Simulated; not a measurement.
# Cd2Se: what a guessed cell relaxes into, part 2 of 3

Where does this trial cell of Cd2Se go when cell and atoms are let free?

DFT PBE, scalar-relativistic, plane waves, PAW. Earlier steps stand in the parts before.

### 3 Final relaxation

File input.yaml:

```yaml
crystal:
  lattice:
    - [0.0, 4.21646334, 4.21646334]
    - [4.21646334, 0.0, 4.21646334]
    - [4.21646334, 4.21646334, 0.0]
  atoms:
    - { symbol: Cd, position: [0.625, 0.625, 0.625] }
    - { symbol: Cd, position: [0.125, 0.625, 0.625] }
    - { symbol: Cd, position: [0.625, 0.125, 0.625] }
    - { symbol: Cd, position: [0.625, 0.625, 0.125] }
    - { symbol: Se, position: [0.0, 0.0, 0.0] }
    - { symbol: Se, position: [0.25, 0.25, 0.25] }
basis:
  ecutwfc: 420
kpoints:
  mp_grid: { grid: [8, 8, 8] }
hamiltonian:
  xc: pbe
scf:
  occupations: { method: gaussian, width: 0.1 }
output:
  forces: true
  stress: true
  eigenvalues: true
relax:
  adjacent_minimum: "off"
  f_tol: 0.01
  max_steps: 80
  cell: { stress_tol: 0.05 }
```

Launch:

```sh
dft run input.yaml --threads 1 --pin off --max-ram 2560MiB --backend cpu --events-out ev --progress --plain --runs-dir out
```

Log:

```text
Warning: RAYON_NUM_THREADS=1 ignored (pool sized by the plan → 1); use --threads N
Engine: dft, aarch64-unknown-linux-gnu
Pseudopotentials: kind: paw
Pseudopotential: Cd, paw, valence charge 20, recommended cutoff 420 eV (normal), Cd.paw
Pseudopotential: Se, paw, valence charge 16, recommended cutoff 420 eV (normal), Se.paw
Functional definition: PBE
  parameter kappa = 0.804
  parameter beta = 0.06672455060314922
  exchange = pbe_x(kappa = kappa, mu = beta*pi^2/3)
  correlation = pbe_c(beta = beta)
Crystal: 6 atoms, lattice volume = 149.925 Å³
Basis set: ecut = 420 eV, 2891 PW (Γ), exchange–correlation on 80×80×80 points (8 copies of the dense FFT grid, shifted against one another)
Bands: 68, of which v1, the nominal top of the filled ones, is band 56 counted from 1 (55 counted from 0)
Symmetry: 48 space group operations
Space group: Fd-3m (ITA 227), of the structure as read, at distance tolerance 5.3e-5 Å
k-points: 29 of 512
Non-local potential: Cd, projectors of the file, l = 0: 3, l = 1: 2, l = 2: 2, l = 3: 1
Non-local potential: Se, projectors of the file, l = 0: 2, l = 1: 2, l = 2: 3, l = 3: 1
PAW form: soft (Blöchl's): semilocal exchange-correlation on the pseudo side does not see the compensation charge
PAW one-centre angular grid: Cd, 590 points (default); XC on 64 Gauss nodes
PAW one-centre angular grid: Se, 590 points (default); XC on 64 Gauss nodes
Initial density: superposition of atomic densities (neutral atoms: chi_scale 0, normalization atom), corrected by the library's trained network
Initial wavefunctions: pseudopotential atomic-orbital guess
Functional: x = pbe(κ = 0.804, μ = 0.2195149727645171), c = pbe(β = 0.06672455060314922)
SCF iter   1: F=—  HF=-43955.081665 eV  |F-HF|=—  |Δ(HF+E_count)|=         —  Δρ=8.10e-3  dr2=3.31e-1  ethr=1.77e-3  ⟨swp⟩=6.3  Hψ=6936  notcnv=0  defer=35
preconditioner: auto → Kerker (q_TF=auto, 2.599 Å⁻¹)  [metal: Δε(μ)=0.076 eV  Ē_g=11.938 eV  σ=0.100 eV  W_gap=0.40  n_scr=58 (ndim 8)  ℏωp=23.5 eV  f_vac=0.000  D(μ)=1.30/eV (n_scr^D=0)]
SCF iter   2: F=—  HF=-43955.049052 eV  |F-HF|=—  |Δ(HF+E_count)|=   3.26e-2  Δρ=4.75e-3  dr2=1.25e-1  ethr=2.96e-4  ⟨swp⟩=1.0  Hψ=2291  notcnv=0  defer=48
SCF iter   3: F=—  HF=-43955.028910 eV  |F-HF|=—  |Δ(HF+E_count)|=   2.01e-2  Δρ=7.89e-4  dr2=2.44e-3  ethr=1.12e-4  ⟨swp⟩=1.9  Hψ=1898  notcnv=0  defer=48
SCF iter   4: F=—  HF=-43955.028371 eV  |F-HF|=—  |Δ(HF+E_count)|=   5.39e-4  Δρ=5.14e-4  dr2=3.63e-4  ethr=2.18e-6  ⟨swp⟩=2.0  Hψ=2984  notcnv=0  defer=48
SCF iter   5: F=—  HF=-43955.028294 eV  |F-HF|=—  |Δ(HF+E_count)|=   7.70e-5  Δρ=1.29e-4  dr2=6.38e-5  ethr=3.25e-7  ⟨swp⟩=2.0  Hψ=2694  notcnv=0  defer=48
SCF iter   6: F=—  HF=-43955.028295 eV  |F-HF|=—  |Δ(HF+E_count)|=   8.64e-7  Δρ=5.35e-5  dr2=5.29e-6  ethr=5.70e-8  ⟨swp⟩=2.0  Hψ=2970  notcnv=0  defer=48
SCF iter   7: F=—  HF=-43955.028295 eV  |F-HF|=—  |Δ(HF+E_count)|=   4.84e-7  Δρ=2.30e-5  dr2=1.09e-6  ethr=4.72e-9  ⟨swp⟩=2.4  Hψ=3181  notcnv=0  defer=48
SCF iter   8: F=-43955.028294 eV  HF=-43955.028294 eV  |F-HF|=1.23e-8  |Δ(HF+E_count)|=   9.41e-8  Δρ=4.30e-6  dr2=2.93e-8  ethr=8.93e-11  ⟨swp⟩=8.8  Hψ=9230  notcnv=0
SCF 1 converged in 8 iterations: F = -43955.028294 eV  dr2 = 2.93e-8
relax step   1: F+E_penalty+E_count = -43955.02829444 eV  Δ(F+E_penalty+E_count) = +0.000e0 eV  max|allowed force component| = 1.156e-17 eV/Å  Δτ_max = 0.0000 Å  P = -3.184 GPa  Ω = 149.925 Å³  (8 SCF iters, dr2 threshold 1.00e-7 eV, accepted)
Crystal: 6 atoms, lattice volume = 138.873 Å³
Basis set: ecut = 420 eV, 2733 PW (Γ), exchange–correlation on 80×80×80 points (8 copies of the dense FFT grid, shifted against one another)
Initial density: handed on by an earlier stage of this run
Initial wavefunctions: those handed on with the density
iter 1 solved again at ethr=6.45e-5 eV; its pass at ethr=3.10e-3 eV (dr2=7.23e-2 eV) is discarded
SCF iter   1: F=—  HF=-43955.156201 eV  |F-HF|=—  |Δ(HF+E_count)|=         —  Δρ=3.86e-3  dr2=7.17e-2  ethr=6.45e-5  ⟨swp⟩=1.6  Hψ=8376  notcnv=0
preconditioner: auto → Resta (q_TF=auto, 2.632 Å⁻¹)  ε∞=4.9  [insulator: Δε(μ)=0.128 eV  Ē_g=12.383 eV  σ=0.100 eV  W_gap=0.58  n_scr=50 (ndim 8)  ℏωp=24.4 eV  f_vac=0.000  D(μ)=2.72/eV (n_scr^D=14)  ε∞_Penn≈4.9]
SCF iter   2: F=—  HF=-43955.146397 eV  |F-HF|=—  |Δ(HF+E_count)|=   9.80e-3  Δρ=1.97e-3  dr2=1.86e-2  ethr=6.40e-5  ⟨swp⟩=1.0  Hψ=1972  notcnv=0
preconditioner: auto → Kerker (q_TF=auto, 2.632 Å⁻¹)  [metal: Δε(μ)=0.102 eV  Ē_g=12.373 eV  σ=0.100 eV  W_gap=0.49  n_scr=50 (ndim 8)  ℏωp=24.4 eV  f_vac=0.000  D(μ)=2.74/eV (n_scr^D=14)]
SCF iter   3: F=—  HF=-43955.142979 eV  |F-HF|=—  |Δ(HF+E_count)|=   3.42e-3  Δρ=3.08e-4  dr2=1.76e-4  ethr=1.66e-5  ⟨swp⟩=2.0  Hψ=2076  notcnv=0
SCF iter   4: F=—  HF=-43955.142982 eV  |F-HF|=—  |Δ(HF+E_count)|=   2.56e-6  Δρ=1.78e-4  dr2=5.64e-5  ethr=1.57e-7  ⟨swp⟩=2.0  Hψ=3135  notcnv=0
SCF iter   5: F=—  HF=-43955.142979 eV  |F-HF|=—  |Δ(HF+E_count)|=   2.70e-6  Δρ=6.53e-5  dr2=7.63e-6  ethr=5.03e-8  ⟨swp⟩=2.0  Hψ=2843  notcnv=0
SCF iter   6: F=—  HF=-43955.142978 eV  |F-HF|=—  |Δ(HF+E_count)|=   1.38e-6  Δρ=1.95e-5  dr2=6.89e-7  ethr=6.81e-9  ⟨swp⟩=2.0  Hψ=3129  notcnv=0
SCF iter   7: F=-43955.142978 eV  HF=-43955.142978 eV  |F-HF|=2.88e-9  |Δ(HF+E_count)|=   7.87e-8  Δρ=4.51e-6  dr2=3.20e-8  ethr=5.36e-10  ⟨swp⟩=6.0  Hψ=7195  notcnv=0
SCF 2 converged in 7 iterations: F = -43955.142978 eV  dr2 = 3.20e-8
relax step   2: F+E_penalty+E_count = -43955.14297757 eV  Δ(F+E_penalty+E_count) = -1.147e-1 eV  max|allowed force component| = 8.866e-17 eV/Å  Δτ_max = 0.0000 Å  P = +0.241 GPa  Ω = 138.873 Å³  energy of the carried Pulay correction = +3.120e-3 eV  (7 SCF iters, dr2 threshold 6.00e-7 eV, accepted)
Crystal: 6 atoms, lattice volume = 139.598 Å³
iter 1 solved again at ethr=3.78e-7 eV; its pass at ethr=3.10e-3 eV (dr2=4.24e-4 eV) is discarded
SCF iter   1: F=—  HF=-43955.143286 eV  |F-HF|=—  |Δ(HF+E_count)|=         —  Δρ=2.71e-4  dr2=3.56e-4  ethr=3.78e-7  ⟨swp⟩=2.0  Hψ=8053  notcnv=0
preconditioner: auto → Kerker (q_TF=auto, 2.630 Å⁻¹)  [metal: Δε(μ)=0.028 eV  Ē_g=12.332 eV  σ=0.100 eV  W_gap=0.16  n_scr=50 (ndim 8)  ℏωp=24.3 eV  f_vac=0.000  D(μ)=2.56/eV (n_scr^D=14)]
SCF iter   2: F=—  HF=-43955.143267 eV  |F-HF|=—  |Δ(HF+E_count)|=   1.83e-5  Δρ=1.65e-4  dr2=1.44e-4  ethr=3.17e-7  ⟨swp⟩=1.0  Hψ=1972  notcnv=0
SCF iter   3: F=—  HF=-43955.143212 eV  |F-HF|=—  |Δ(HF+E_count)|=   5.51e-5  Δρ=3.12e-5  dr2=3.94e-6  ethr=1.28e-7  ⟨swp⟩=1.7  Hψ=1995  notcnv=0
SCF iter   4: F=—  HF=-43955.143211 eV  |F-HF|=—  |Δ(HF+E_count)|=   9.07e-7  Δρ=2.01e-5  dr2=8.31e-7  ethr=3.52e-9  ⟨swp⟩=2.0  Hψ=3134  notcnv=0
iter 5 did not close the SCF: its close was put off for the readings that it lacked (scf_convergence_deferred on its scf_iter line)
SCF iter   5: F=-43955.143211 eV  HF=-43955.143211 eV  |F-HF|=2.12e-8  |Δ(HF+E_count)|=   2.18e-7  Δρ=5.90e-6  dr2=7.16e-8  ethr=7.42e-10  ⟨swp⟩=2.0  Hψ=2845  notcnv=0
SCF iter   6: F=-43955.143211 eV  HF=-43955.143211 eV  |F-HF|=1.85e-9  |Δ(HF+E_count)|=   8.09e-9  Δρ=1.78e-6  dr2=3.16e-9  ethr=6.39e-11  ⟨swp⟩=2.0  Hψ=5705  notcnv=0
SCF 3 converged in 6 iterations: F = -43955.143211 eV  dr2 = 3.16e-9
relax step   3: F+E_penalty+E_count = -43955.14321096 eV  Δ(F+E_penalty+E_count) = -2.334e-4 eV  max|allowed force component| = 9.637e-17 eV/Å  Δτ_max = 0.0000 Å  P = -0.041 GPa  Ω = 139.598 Å³  energy of the carried Pulay correction = +2.903e-3 eV  (6 SCF iters, dr2 threshold 1.46e-7 eV, accepted)
Initial wavefunctions: pseudopotential atomic-orbital guess (no wavefunctions were taken with the density)
iter 1 solved again at ethr=1.22e-7 eV; its pass at ethr=3.10e-3 eV (dr2=1.37e-4 eV) is discarded
SCF iter   1: F=—  HF=-43955.140207 eV  |F-HF|=—  |Δ(HF+E_count)|=         —  Δρ=1.68e-4  dr2=6.53e-6  ethr=1.22e-7  ⟨swp⟩=3.0  Hψ=11120  notcnv=0
preconditioner: auto → Kerker (q_TF=auto, 2.630 Å⁻¹)  [metal: Δε(μ)=0.029 eV  Ē_g=12.333 eV  σ=0.100 eV  W_gap=0.16  n_scr=50 (ndim 8)  ℏωp=24.3 eV  f_vac=0.000  D(μ)=2.60/eV (n_scr^D=14)]
SCF iter   2: F=—  HF=-43955.140189 eV  |F-HF|=—  |Δ(HF+E_count)|=   1.84e-5  Δρ=8.19e-5  dr2=1.78e-6  ethr=5.83e-9  ⟨swp⟩=2.0  Hψ=3261  notcnv=0
SCF iter   3: F=—  HF=-43955.140190 eV  |F-HF|=—  |Δ(HF+E_count)|=   1.55e-6  Δρ=2.27e-5  dr2=2.22e-7  ethr=1.59e-9  ⟨swp⟩=2.9  Hψ=3579  notcnv=0
SCF iter   4: F=—  HF=-43955.140190 eV  |F-HF|=—  |Δ(HF+E_count)|=   7.28e-8  Δρ=2.39e-6  dr2=6.07e-9  ethr=1.98e-10  ⟨swp⟩=2.0  Hψ=2737  notcnv=0
SCF iter   5: F=—  HF=-43955.140190 eV  |F-HF|=—  |Δ(HF+E_count)|=   1.00e-9  Δρ=6.08e-7  dr2=1.24e-9  ethr=5.42e-12  ⟨swp⟩=2.0  Hψ=3133  notcnv=0
SCF iter   6: F=—  HF=-43955.140190 eV  |F-HF|=—  |Δ(HF+E_count)|=  7.06e-10  Δρ=3.31e-7  dr2=2.80e-10  ethr=1.11e-12  ⟨swp⟩=2.0  Hψ=3131  notcnv=0
SCF iter   7: F=-43955.140190 eV  HF=-43955.140190 eV  |F-HF|=0.00e0  |Δ(HF+E_count)|=  1.46e-11  Δρ=6.47e-8  dr2=6.68e-12  ethr=1.00e-12  ⟨swp⟩=3.2  Hψ=6286  notcnv=0
SCF 4 converged in 7 iterations: F = -43955.140190 eV  dr2 = 6.68e-12
relax step   4: F+E_penalty+E_count = -43955.14019019 eV  Δ(F+E_penalty+E_count) = +3.021e-3 eV  max|allowed force component| = 1.002e-16 eV/Å  Δτ_max = 0.0000 Å  P = -0.041 GPa  Ω = 139.598 Å³  stress off target by 4.11e-2 GPa  SCF on the basis re-selected at this cell (its energy is not comparable with the rows above)  (7 SCF iters)
basis re-selected at this cell: Δ(F+E_penalty+E_count) = +3.021e-3 eV, ΔP = -0.000 GPa vs the last step (what re-selecting the basis moved, of the pressure what is left beyond the Pulay correction that the steps carried, after the strain that the cell walked since its last selection, with what the two solves' SCF thresholds leave and, on support functions, any second-order correction that the steps lacked; it is no measure of the basis error at this ecutwfc). This SCF's stress stands 4.11e-2 GPa from its target on what of the cell is left free (relax.cell.stress_tol is 5.00e-2 GPa) and its largest allowed force component is 1.00e-16 eV/Å (relax.f_tol is 1.00e-2 eV/Å): within both
SCF converged after 7 iterations
Free energy (F): -43955.140190 eV
Harris-Foulkes:  -43955.140190 eV  (|F-HF|=0.00e0)
Internal energy: -43955.127186 eV  (E = F + TS)
E sigma→0 (E₀):  -43955.133688 eV
Entropy (-TS):   -0.013005 eV (-2.167 meV/atom)
Fermi energy:    11.734064 eV
--- Per-component energies (eV) ---
  E_band       = -2455.795116
  E_kinetic    = 2252.122282
  E_local      = -17307.282080  (includes V_loc(G=0)·N_el)
  E_nonlocal   = -1059.404903
  E_hartree    = 8230.415417
  E_xc         = -913.746450
  E_vxc        = -1080.741023  (∫ρ·V_xc dr)
  E_paw        = -20154.279037  (= ΣΔE_a)
  E_vpaw       = -1721.319130  (= ΣTr[D̂ρ^β])
  E_aug_tail   = -0.001148  (compensation charges beyond the density's cutoff)
  E_ewald      = -15002.951267
  E_smearing   = -0.013005  (= −TS)
  E_closure    = -0.000000  (closes the sum)
  Σ components = -43955.140190   (vs F -43955.140190, Δ=0.00e0)
--- Forces (eV/Å), atoms counted from 1 ---
  atom   1  Cd     0.00000000    -0.00000000    -0.00000000
  atom   2  Cd     0.00000000    -0.00000000    -0.00000000
  atom   3  Cd     0.00000000    -0.00000000    -0.00000000
  atom   4  Cd     0.00000000     0.00000000    -0.00000000
  atom   5  Se    -0.00000000    -0.00000000    -0.00000000
  atom   6  Se     0.00000000     0.00000000     0.00000000
  max |Σ_I F_I| component: 1.62e-17 eV/Å
--- Stress (GPa, compression-positive) ---
       -0.041068      -0.000000      -0.000000
       -0.000000      -0.041068      -0.000000
       -0.000000      -0.000000      -0.041068
  P = ⅓ Tr σ = -0.0411 GPa (-0.411 kbar)
--- Band table (eV; the first three rows and the last of 29) ---
  k-point 0: bands = ["-91.4690", "-91.4631", "-91.4631", "-91.4631", "-52.6048", "-52.5495", "-52.5495", "-52.5495", "-52.5166", "-52.5166", "-52.5014", "-52.5014", "-52.5014", "-52.4911", "-52.4911", "-52.4911", "-35.4876", "-35.4876", "-35.4875", "-35.4875", "-35.4875", "-35.4873", "-35.4873", "-35.4867", "-35.4867", "-35.4867", "-1.0593", "0.2849", "1.1431", "1.7970", "1.7970", "1.7970", "1.9787", "1.9787", "2.3650", "2.3650", "2.3650", "2.9656", "2.9656", "2.9656", "3.0150", "3.0150", "3.0750", "3.0750", "3.0750", "3.5123", "3.5123", "3.5123", "6.0559", "9.2339", "9.2339", "9.2339", "9.4929", "9.4929", "9.4929", "9.8862", "12.6598", "12.6598", "12.6598", "13.3896", "13.3896", "15.2524", "15.2524", "15.2524", "20.9896", "22.4652", "22.4652", "22.4652"]
  k-point 1: bands = ["-91.4688", "-91.4632", "-91.4631", "-91.4631", "-52.6029", "-52.5500", "-52.5490", "-52.5490", "-52.5162", "-52.5162", "-52.5028", "-52.5016", "-52.5016", "-52.4919", "-52.4919", "-52.4911", "-35.4876", "-35.4876", "-35.4875", "-35.4875", "-35.4875", "-35.4873", "-35.4873", "-35.4867", "-35.4867", "-35.4867", "-1.0155", "0.2275", "1.1901", "1.8152", "1.8292", "1.8292", "2.0010", "2.0010", "2.3865", "2.3865", "2.4065", "2.9478", "2.9478", "2.9648", "3.0031", "3.0031", "3.0125", "3.0720", "3.0720", "3.4464", "3.4464", "3.5123", "5.9295", "8.7265", "9.0047", "9.0047", "9.5979", "9.7379", "9.7379", "10.2533", "12.2385", "12.2385", "13.2841", "14.1302", "14.1302", "14.8578", "15.2375", "15.2375", "21.2427", "21.2427", "21.3226", "22.5801"]
  k-point 2: bands = ["-91.4683", "-91.4637", "-91.4631", "-91.4631", "-52.5980", "-52.5514", "-52.5475", "-52.5475", "-52.5148", "-52.5148", "-52.5064", "-52.5024", "-52.5024", "-52.4939", "-52.4939", "-52.4911", "-35.4876", "-35.4876", "-35.4875", "-35.4875", "-35.4875", "-35.4873", "-35.4873", "-35.4868", "-35.4867", "-35.4867", "-0.8973", "0.0875", "1.3109", "1.8682", "1.8920", "1.8920", "2.0909", "2.0909", "2.4501", "2.4501", "2.4982", "2.8439", "2.8748", "2.8748", "2.9629", "2.9881", "2.9881", "3.0616", "3.0616", "3.2748", "3.2748", "3.5122", "5.6182", "8.2476", "8.7638", "8.7638", "9.4410", "9.9317", "9.9317", "11.2081", "12.0427", "12.0427", "13.4717", "14.9966", "14.9966", "15.2407", "15.4666", "15.4666", "20.0723", "20.0723", "21.1274", "21.9588"]
  k-point 28: bands = ["-91.4660", "-91.4660", "-91.4631", "-91.4631", "-52.5729", "-52.5729", "-52.5410", "-52.5410", "-52.5134", "-52.5134", "-52.5079", "-52.5079", "-52.5004", "-52.5004", "-52.4965", "-52.4965", "-35.4876", "-35.4876", "-35.4875", "-35.4875", "-35.4874", "-35.4874", "-35.4871", "-35.4871", "-35.4866", "-35.4866", "-0.3976", "-0.3976", "1.9370", "1.9370", "2.0296", "2.0296", "2.3802", "2.3802", "2.4640", "2.4640", "2.6254", "2.6254", "2.7306", "2.7306", "2.8099", "2.8099", "2.9359", "2.9359", "3.0758", "3.0758", "3.1035", "3.1035", "5.8350", "5.8350", "8.5910", "8.5910", "9.6178", "9.6178", "11.6289", "11.6289", "12.7533", "12.7533", "14.7936", "14.7936", "15.4021", "15.4021", "17.4880", "17.4880", "19.0276", "19.0276", "20.0016", "20.0016"]
--- Relaxed structure (3 steps of the walk, 3 accepted, 1 SCFs on fresh bases) ---
  F+E_penalty+E_count = -43955.14019019 eV   max|allowed force component| = 1.002e-16 eV/Å   (the final SCF, on the basis selected at the relaxed cell)
  cell:  # Å, volume = 139.5977 Å³
    - [7.770442350165774e-34, 4.117333669548816, 4.117333669548816]
    - [4.117333669548816, 5.095372032895591e-34, 4.117333669548816]
    - [4.117333669548816, 4.117333669548816, 1.655995910691067e-34]
  atoms:
    - { symbol: Cd, position: [0.625, 0.625, 0.625] }
    - { symbol: Cd, position: [0.125, 0.625, 0.625] }
    - { symbol: Cd, position: [0.625, 0.125, 0.625] }
    - { symbol: Cd, position: [0.625, 0.625, 0.125] }
    - { symbol: Se, position: [8.594067966294325e-36, -4.6122489327759514e-35, -2.5802028738482266e-35] }
    - { symbol: Se, position: [0.24999999999999997, 0.24999999999999997, 0.24999999999999997] }
```

It took 70 s on 1 thread of Arm Neoverse V2, shared host; peak memory 0.53 GiB.

The steps of the relaxation:

```csv
step,E - E(step 1) (eV/cell),largest force component (eV/Å),pressure (GPa),volume (Å³)
1,0.0000,0.0000,-3.18,149.93
2,-0.1147,0.0000,0.24,138.87
3,-0.1149,0.0000,-0.04,139.60
4,-0.1119,0.0000,-0.04,139.60
```

Step 1 is the start. Step 4 repeats the geometry before it on a plane-wave basis chosen anew for that cell, so its energy need not be comparable with the rows above.

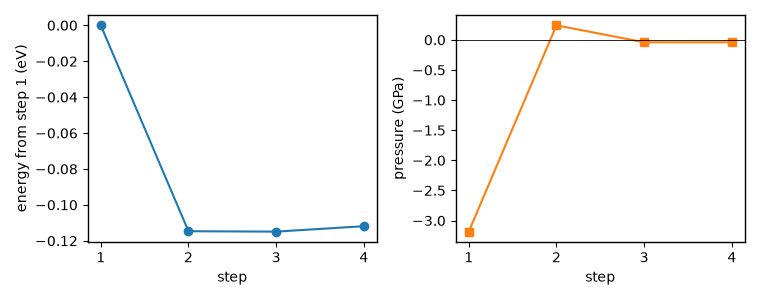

Energy and pressure along the relaxation.

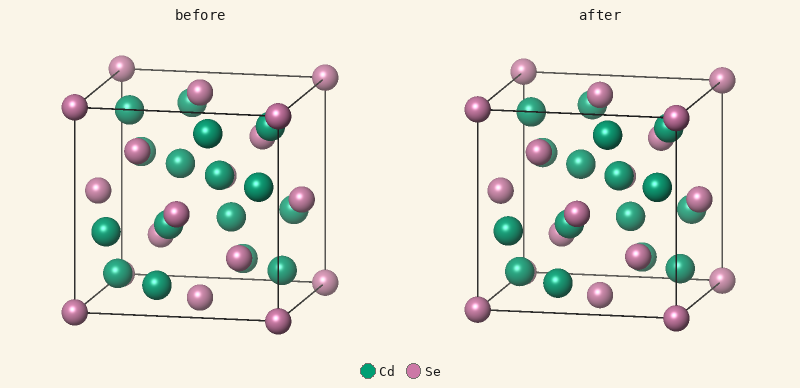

The structure before (left) and after (right) the relaxation, drawn at the same scale.

Lengths and angles in the start's conventional setting:

|  | before | after | change |
| --- | --- | --- | --- |
| a (Å) | 8.433 | 8.235 | -2.4 % |
| b (Å) | 8.433 | 8.235 | -2.4 % |
| c (Å) | 8.433 | 8.235 | -2.4 % |
| volume (Å³/atom) | 24.99 | 23.27 | -6.9 % |
| shortest distance (Å) | 2.981 | 2.911 | -2.4 % |
| space group (0.01 Å) | Fd-3m | Fd-3m | same |

The run keeps the 48 symmetry operations of the start, so it could not have lowered the symmetry.

(Continued in part 3 of 3.)
